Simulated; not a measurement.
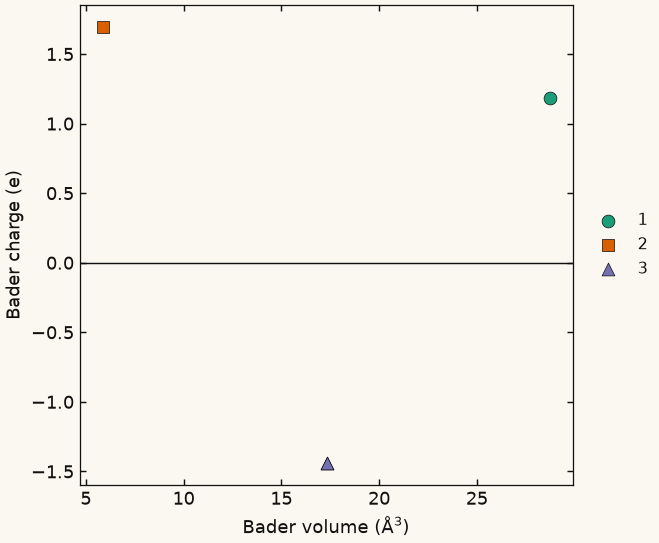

Bader charges of the atoms (positive: electrons lost), against the volumes of their basins.

System: MgSnO2, space group Cm (No. 8), 4 atoms in the cell.

DFT PBE, scalar-relativistic, plane waves, PAW, no spin polarisation, 8×8×8 k mesh.

Q: Which number is which element?

A: 1 is Sn; 2 is Mg; 3 is O. The Bader charges are Mg +1.69 e, Sn +1.18 e and O −1.44 e.

The structure is an invented one, so it need not be a known or stable phase.

Time and hardware: the PBE single point behind this took 97 s on one thread of Intel Xeon 6975P-C (Granite Rapids). Shared host; development build.
